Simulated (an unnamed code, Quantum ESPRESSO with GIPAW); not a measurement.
**Cs2NaYCl6: NMR parameters from first principles**

The task is to compute NMR shifts of Cs2NaYCl6 site by site and to simulate its spectra.

Calculated with Quantum ESPRESSO with GIPAW 8.0dev (patched build); DFT, PBEsol, plane-wave PAW (pslibrary 1.0.0 recipes), scalar-relativistic, GIPAW; a patched development version of the program.

## 1. Set-up

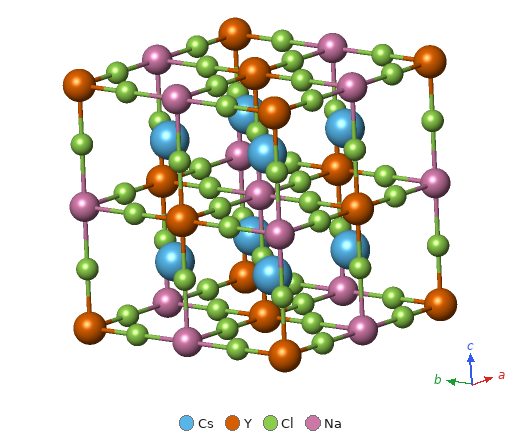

The cell as given, from a free direction (caesium blue, yttrium orange, chlorine green, sodium pink). This picture shows the conventional cell, with its axes. Some periodic images of atoms are drawn too.

The cell is an entry of the Crystallography Open Database; it need not be the form that is stable at ambient conditions.

This structure had its atoms relaxed beforehand (DFT, PBEsol, plane-wave PAW (pslibrary 1.0.0 recipes), Quantum ESPRESSO with GIPAW), starting from the database entry, since shieldings follow bond lengths closely.

## 2. Self-consistent run

First the ground state. The response equations take the occupied wavefunctions as exact, so conv_thr is set much tighter than for an energy. No empty states are asked for: the response is solved without them. The mesh has a spacing of 0.34 Å⁻¹ at most. The PAW files were made with ld1.x from the pslibrary 1.0.0 recipes, with GIPAW reconstruction switched on (the recipe of Cs slightly mended, as the packaged one fails to give a sound file).

Contents of scf.in:

```
&control
  calculation = 'scf'
  prefix = 'x'
  outdir = './tmp/'
  pseudo_dir = './'
/
&system
  ibrav = 0
  nat = 10
  ntyp = 4
  ecutwfc = 75
  ecutrho = 450
  nbnd = 40
/
&electrons
  conv_thr = 1.0d-10
  mixing_beta = 0.7
  electron_maxstep = 100
/
ATOMIC_SPECIES
  Cs 132.905 Cs.pbesol-spnd-kjpaw_psl.1.0.0-gipaw.UPF
  Y 88.906 Y.pbesol-spn-kjpaw_psl.1.0.0-gipaw.UPF
  Cl 35.450 Cl.pbesol-n-kjpaw_psl.1.0.0-gipaw.UPF
  Na 22.990 Na.pbesol-spn-kjpaw_psl.1.0.0-gipaw.UPF
CELL_PARAMETERS angstrom
  0.00000000 5.36980000 5.36980000
  5.36980000 0.00000000 5.36980000
  5.36980000 5.36980000 0.00000000
ATOMIC_POSITIONS crystal
  Cs 0.75000000 0.75000000 0.75000000
  Cs 0.25000000 0.25000000 0.25000000
  Y 0.00000000 0.00000000 -0.00000000
  Cl 0.75680747 0.75680747 0.24319253
  Cl 0.24319253 0.24319253 0.75680747
  Cl 0.75680747 0.24319253 0.75680747
  Cl 0.24319253 0.75680747 0.75680747
  Cl 0.24319253 0.75680747 0.24319253
  Cl 0.75680747 0.24319253 0.24319253
  Na 0.50000000 0.50000000 0.50000000
K_POINTS automatic
  3 3 3 0 0 0
```

On the command line:

```console
> mpirun -np 4 pw.x -nk 4 -in scf.in > scf.out
```

What it wrote:

```text
using ibrav=0 with symmetry is DISCOURAGED, use correct ibrav instead

     bravais-lattice index     =            0
     lattice parameter (alat)  =      14.3507  a.u.
     unit-cell volume          =    2089.7817 (a.u.)^3
     number of atoms/cell      =           10
     number of atomic types    =            4
     number of electrons       =        80.00
     number of Kohn-Sham states=           40
     kinetic-energy cutoff     =      75.0000  Ry
     charge density cutoff     =     450.0000  Ry
     scf convergence threshold =      1.0E-10
     mixing beta               =       0.7000
     number of iterations used =            8  plain     mixing
     Exchange-correlation= SLA-PW-PSX-PSC
                           (   1   4  10   8   0   0   0)
[...]
Cs                9.00   132.90500     Cs( 1.00)
     Y                11.00    88.90600     Y ( 1.00)
     Cl                7.00    35.45000     Cl( 1.00)
     Na                9.00    22.99000     Na( 1.00)

     48 Sym. Ops., with inversion, found
[...]
number of k points=     4
[...]
Dense  grid:   337021 G-vectors     FFT dimensions: ( 100, 100, 100)

     Smooth grid:   183527 G-vectors     FFT dimensions: (  80,  80,  80)

     Initial potential from superposition of free atoms

     starting charge      79.9117, renormalised to      80.0000
     Starting wfcs are   52 randomized atomic wfcs

     Self-consistent Calculation

     iteration #  1     ecut=    75.00 Ry     beta= 0.70
     Davidson diagonalization with overlap
     ethr =  1.00E-02,  avg # of iterations =  1.0

     Threshold (ethr) on eigenvalues was too large:
     Diagonalizing with lowered threshold

     Davidson diagonalization with overlap
     ethr =  3.92E-04,  avg # of iterations =  2.5

     total energy              =   -1674.96011712 Ry
     estimated scf accuracy    <       0.26703670 Ry

     iteration #  2     ecut=    75.00 Ry     beta= 0.70
     Davidson diagonalization with overlap
     ethr =  3.34E-04,  avg # of iterations =  4.2

     total energy              =   -1675.03392132 Ry
     estimated scf accuracy    <       0.10715992 Ry

     iteration #  3     ecut=    75.00 Ry     beta= 0.70
[...]
total energy              =   -1675.05838432 Ry
     estimated scf accuracy    <       0.00689346 Ry

[...]
total energy              =   -1675.06045789 Ry
[...]
iteration # 12     ecut=    75.00 Ry     beta= 0.70
     Davidson diagonalization with overlap
     ethr =  1.69E-12,  avg # of iterations =  2.0

     total energy              =   -1675.06045789 Ry
     estimated scf accuracy    <          3.3E-10 Ry

     iteration # 13     ecut=    75.00 Ry     beta= 0.70
     Davidson diagonalization with overlap
     ethr =  4.18E-13,  avg # of iterations =  5.0

     End of self-consistent calculation
     [one-electron energies left out]

!    total energy              =   -1675.06045789 Ry
     total all-electron energy =    -43757.566012 Ry
     estimated scf accuracy    <          3.3E-11 Ry

     The total energy is the sum of the following terms:
     one-electron contribution =    -167.46936494 Ry
     hartree contribution      =     117.00345724 Ry
     xc contribution           =    -138.88112064 Ry
     ewald contribution        =    -296.11005425 Ry
     one-center paw contrib.   =   -1189.60337529 Ry

     convergence has been achieved in  13 iterations
[...]
JOB DONE.
```

Wall time 68 s (4 MPI ranks of Arm Neoverse V2, shared host); peak memory 2.3 GiB.

It converged in 13 cycles to an estimated accuracy of 3e-11 Ry, on 4 irreducible k-points.

## 3. GIPAW: job nmr

A uniform field breaks periodicity, so gipaw.x applies it as a wave of small q and takes the limit. It solves for the first-order states, builds the induced current and gets the field at each nucleus by Biot–Savart; the PAW spheres add what the smooth waves miss near the nuclei. pawproj makes the reconstruction use the PAW data sets' own projectors.

Contents of nmr.in:

```
&inputgipaw
  job = 'nmr'
  prefix = 'x'
  tmp_dir = './tmp/'
  restart_mode = 'from_scratch'
  verbosity = 'low'
  q_gipaw = 0.01
  spline_ps = .true.
  conv_threshold = 1.0d-11
  use_nmr_macroscopic_shape = .false.
  pawproj(1) = .true.
  pawproj(2) = .true.
  pawproj(3) = .true.
  pawproj(4) = .true.
/
```

On the command line:

```console
> mpirun -np 4 gipaw.x -in nmr.in > nmr.out
```

What it wrote:

```text
[banner, memory and clock lines left out]
[a note of our patched build left out]

     Parallelizing q-star over 1 images

     IMPORTANT: XC functional enforced from input :
     Exchange-correlation= PBESOL
                           (   1   4  10   8   0   0   0)
     Any further DFT definition will be discarded
     Please, verify this is what you really want

[...]
projs nearly linearly dependent: l=0  n1,n2= 1, 2  s=  0.99599683
[...]
projs nearly linearly dependent: l=0  n1,n2= 1, 2  s=  0.99281050
[...]
alpha_pv=     97.6355 eV

     spline_ps is .false., expect some extrapolation errors

     q-space interpolation up to    90.00 Rydberg

     GIPAW job: nmr
     NMR macroscopic correction: no
[...]
Computing the magnetic susceptibility     isolve=0    ethr=  0.1000E-10
     Starting from scratch
     k-point #    1 of     4      pool #  1    cpu time:       2.9
[...]
End of magnetic susceptibility calculation

     f-sum rule (1st term):
           -86.7593         -0.0000          0.0000
            -0.0000        -86.7593         -0.0000
            -0.0000          0.0000        -86.7593

     f-sum rule (2nd term):
            -1.0178          0.0000          0.0000
             0.0000         -1.0178          0.0000
            -0.0000          0.0000         -1.0178

     f-sum rule (should be   -87.7609):
           -87.7772         -0.0000          0.0000
            -0.0000        -87.7772         -0.0000
            -0.0000          0.0000        -87.7772

[... susceptibilities left out ...]
     Contributions to the NMR chemical shifts: -------------------------------

     Macroscopic shape contribution in ppm:                    0.00
             0.0000          0.0000          0.0000
             0.0000          0.0000          0.0000
             0.0000          0.0000          0.0000

     Core contribution in ppm:

     Atom  1  Cs  pos: (  1.060660  1.060660  1.060660)  core sigma:        5983.18
     Atom  2  Cs  pos: (  0.353553  0.353553  0.353553)  core sigma:        5983.18
     Atom  3  Y   pos: (  0.000000  0.000000  0.000000)  core sigma:        3553.05
     Atom  4  Cl  pos: (  0.707107  0.707107  1.070287)  core sigma:        1049.87
     Atom  5  Cl  pos: (  0.707107  0.707107  0.343926)  core sigma:        1049.87
     Atom  6  Cl  pos: (  0.707107  1.070287  0.707107)  core sigma:        1049.87
     Atom  7  Cl  pos: (  1.070287  0.707107  0.707107)  core sigma:        1049.87
     Atom  8  Cl  pos: (  0.707107  0.343926  0.707107)  core sigma:        1049.87
     Atom  9  Cl  pos: (  0.343926  0.707107  0.707107)  core sigma:        1049.87
     Atom 10  Na  pos: (  0.707107  0.707107  0.707107)  core sigma:         376.66

     Bare contribution in ppm:

     Atom  1  Cs  pos: (  1.060660  1.060660  1.060660)  bare sigma:          97.30
[...]
Atom  2  Cs  pos: (  0.353553  0.353553  0.353553)  bare sigma:          97.30
[...]
Atom  3  Y   pos: (  0.000000  0.000000  0.000000)  bare sigma:          26.48
[...]
Atom  4  Cl  pos: (  0.707107  0.707107  1.070287)  bare sigma:          60.98
[...]
Atom  5  Cl  pos: (  0.707107  0.707107  0.343926)  bare sigma:          60.98
[...]
Atom  6  Cl  pos: (  0.707107  1.070287  0.707107)  bare sigma:          60.98
[...]
Atom  7  Cl  pos: (  1.070287  0.707107  0.707107)  bare sigma:          60.98
[...]
Atom  8  Cl  pos: (  0.707107  0.343926  0.707107)  bare sigma:          60.98
[...]
Atom  9  Cl  pos: (  0.343926  0.707107  0.707107)  bare sigma:          60.98
[...]
Atom 10  Na  pos: (  0.707107  0.707107  0.707107)  bare sigma:         125.29
[...]
Diamagnetic contribution in ppm:

     Atom  1  Cs  pos: (  1.060660  1.060660  1.060660)  dia sigma:         -22.59
[...]
Atom  2  Cs  pos: (  0.353553  0.353553  0.353553)  dia sigma:         -22.59
[...]
Atom  3  Y   pos: (  0.000000  0.000000  0.000000)  dia sigma:         -28.21
[...]
Atom  4  Cl  pos: (  0.707107  0.707107  1.070287)  dia sigma:          -7.96
[...]
Atom  5  Cl  pos: (  0.707107  0.707107  0.343926)  dia sigma:          -7.96
[...]
Atom  6  Cl  pos: (  0.707107  1.070287  0.707107)  dia sigma:          -7.96
[...]
Atom  7  Cl  pos: (  1.070287  0.707107  0.707107)  dia sigma:          -7.96
[...]
Atom  8  Cl  pos: (  0.707107  0.343926  0.707107)  dia sigma:          -7.96
[...]
Atom  9  Cl  pos: (  0.343926  0.707107  0.707107)  dia sigma:          -7.96
[...]
Atom 10  Na  pos: (  0.707107  0.707107  0.707107)  dia sigma:         108.13
[...]
Paramagnetic contribution in ppm:

     Atom  1  Cs  pos: (  1.060660  1.060660  1.060660)  para sigma:       -3103.27
[...]
Atom  2  Cs  pos: (  0.353553  0.353553  0.353553)  para sigma:       -3103.27
[...]
Atom  3  Y   pos: (  0.000000  0.000000  0.000000)  para sigma:       -2498.43
[...]
Atom  4  Cl  pos: (  0.707107  0.707107  1.070287)  para sigma:        -555.95
[...]
Atom  5  Cl  pos: (  0.707107  0.707107  0.343926)  para sigma:        -555.95
[...]
Atom  6  Cl  pos: (  0.707107  1.070287  0.707107)  para sigma:        -555.95
[...]
Atom  7  Cl  pos: (  1.070287  0.707107  0.707107)  para sigma:        -555.95
[...]
Atom  8  Cl  pos: (  0.707107  0.343926  0.707107)  para sigma:        -555.95
[...]
Atom  9  Cl  pos: (  0.343926  0.707107  0.707107)  para sigma:        -555.95
[...]
Atom 10  Na  pos: (  0.707107  0.707107  0.707107)  para sigma:         589.08
[...]
Paramagnetic US occ-occ contribution in ppm:

     Atom  1  Cs  pos: (  1.060660  1.060660  1.060660)  para_oo sigma:          -1.04
[...]
Atom  2  Cs  pos: (  0.353553  0.353553  0.353553)  para_oo sigma:          -1.04
[...]
Atom  3  Y   pos: (  0.000000  0.000000  0.000000)  para_oo sigma:          -5.48
[...]
Atom  4  Cl  pos: (  0.707107  0.707107  1.070287)  para_oo sigma:           0.50
[...]
Atom  5  Cl  pos: (  0.707107  0.707107  0.343926)  para_oo sigma:           0.50
[...]
Atom  6  Cl  pos: (  0.707107  1.070287  0.707107)  para_oo sigma:           0.50
[...]
Atom  7  Cl  pos: (  1.070287  0.707107  0.707107)  para_oo sigma:           0.50
[...]
Atom  8  Cl  pos: (  0.707107  0.343926  0.707107)  para_oo sigma:           0.50
[...]
Atom  9  Cl  pos: (  0.343926  0.707107  0.707107)  para_oo sigma:           0.50
[...]
Atom 10  Na  pos: (  0.707107  0.707107  0.707107)  para_oo sigma:          -2.04
[...]
Paramagnetic US L_R Q_R contribution in ppm:

     Atom  1  Cs  pos: (  1.060660  1.060660  1.060660)  para_lq sigma:        2621.26
[...]
Atom  2  Cs  pos: (  0.353553  0.353553  0.353553)  para_lq sigma:        2621.26
[...]
Atom  3  Y   pos: (  0.000000  0.000000  0.000000)  para_lq sigma:         988.72
[...]
Atom  4  Cl  pos: (  0.707107  0.707107  1.070287)  para_lq sigma:         160.13
[...]
Atom  5  Cl  pos: (  0.707107  0.707107  0.343926)  para_lq sigma:         160.13
[...]
Atom  6  Cl  pos: (  0.707107  1.070287  0.707107)  para_lq sigma:         160.13
[...]
Atom  7  Cl  pos: (  1.070287  0.707107  0.707107)  para_lq sigma:         160.13
[...]
Atom  8  Cl  pos: (  0.707107  0.343926  0.707107)  para_lq sigma:         160.13
[...]
Atom  9  Cl  pos: (  0.343926  0.707107  0.707107)  para_lq sigma:         160.13
[...]
Atom 10  Na  pos: (  0.707107  0.707107  0.707107)  para_lq sigma:        -658.35
[...]
Total NMR chemical shifts in ppm: ---------------------------------------
     (adopting the Simpson convention for anisotropy and asymmetry)-----------

     Atom  1  Cs  pos: (  1.060660  1.060660  1.060660)  Total sigma:        5574.85
          5574.8507         -0.0000         -0.0000
            -0.0000       5574.8507         -0.0000
            -0.0000         -0.0000       5574.8507

     Cs      1    anisotropy:      0.00    eta:    0.0000
[...]
Atom  2  Cs  pos: (  0.353553  0.353553  0.353553)  Total sigma:        5574.85
[... its tensor is left out ...]
     Atom  3  Y   pos: (  0.000000  0.000000  0.000000)  Total sigma:        2036.14
          2036.1376          0.0000         -0.0000
            -0.0000       2036.1376         -0.0000
             0.0000         -0.0000       2036.1376

     Y       3    anisotropy:      0.00    eta:    0.0000
[...]
Atom  4  Cl  pos: (  0.707107  0.707107  1.070287)  Total sigma:         707.56
           623.3347         -0.0000         -0.0000
            -0.0000        623.3347          0.0000
             0.0000          0.0000        876.0129

     Cl      4    anisotropy:    252.68    eta:    0.0000
[...]
Atom  5  Cl  pos: (  0.707107  0.707107  0.343926)  Total sigma:         707.56
[... its tensor is left out ...]
     Atom  6  Cl  pos: (  0.707107  1.070287  0.707107)  Total sigma:         707.56
[... its tensor is left out ...]
     Atom  7  Cl  pos: (  1.070287  0.707107  0.707107)  Total sigma:         707.56
[... its tensor is left out ...]
     Atom  8  Cl  pos: (  0.707107  0.343926  0.707107)  Total sigma:         707.56
[... its tensor is left out ...]
     Atom  9  Cl  pos: (  0.343926  0.707107  0.707107)  Total sigma:         707.56
[... its tensor is left out ...]
     Atom 10  Na  pos: (  0.707107  0.707107  0.707107)  Total sigma:         538.77
           538.7706         -0.0000         -0.0000
            -0.0000        538.7706          0.0000
            -0.0000          0.0000        538.7706

     Na     10    anisotropy:      0.00    eta:    0.0000
[...]
```

Wall time 12 min (4 MPI ranks); peak memory 1.3 GiB; 48 min of CPU time.

The f-sum rule is met to 0.016 of 87.8 (0.02 %). Converged shieldings require that this miss be small, but a small miss does not prove them.

From the symmetric part of each tensor, with principal values σ11 ≤ σ22 ≤ σ33: σ_iso is their mean, the span is σ33 − σ11 and the skew 3(σ_iso − σ22)/span. (gipaw.x prints an anisotropy in another convention.)

```tsv
site	atom no.	atoms in cell	σ_iso (ppm)	span (ppm)	skew
Cs	1	2	5575	0	-
Y	3	1	2036.1	0.0	-
Cl	4	6	707.6	252.7	1.00
Na	10	1	538.8	0.0	-
```

The macroscopic shape term is switched off. For a spherical sample the valence susceptibility of this run would add about 9 ppm to every site, a rough estimate, since the susceptibility converges slowly and lacks part of the PAW terms. Differences within the crystal don't depend on it, but shieldings of different compounds can't be compared to better than a few ppm without it.

Cs, Y and Na sit on cubic site symmetry, where the tensor must be isotropic. An axis of order three or more runs through Cl, so two principal values coincide and the skew is ±1. In this run the largest span is that of Cl (site symmetry 4mm), with principal values 623.3, 623.3 and 876.0 ppm.

How the isotropic values are made up (ppm). The core part is that of the free atom's core; bare is the current of the smooth valence states; the last two are what the PAW spheres add to the diamagnetic and the paramagnetic current:

```tsv
site	core	bare	reconstruction, dia	reconstruction, para
Cs	5983.2	97.3	-22.6	-483.0
Y	3553.1	26.5	-28.2	-1515.2
Cl	1049.9	61.0	-8.0	-395.3
Na	376.7	125.3	108.1	-71.3
```

(Continued in part 2 of 2.)

[Banner, clock, file and message-heading lines were taken out of the pw.x and gipaw.x logs.]

[Logs are printed without paths, hosts, clocks, repeated set-up lines and the standing remarks that a program may print on its own settings, such as how far it seeks lower states.]

[Hosts, paths, dates, database ids (printed as entryN), source tags and the programs' standing remarks are cut or masked in the printed files.]

[Where no reference line passes its bar on scatter, no shift is given, so a measured shift of this compound may stand uncompared.]
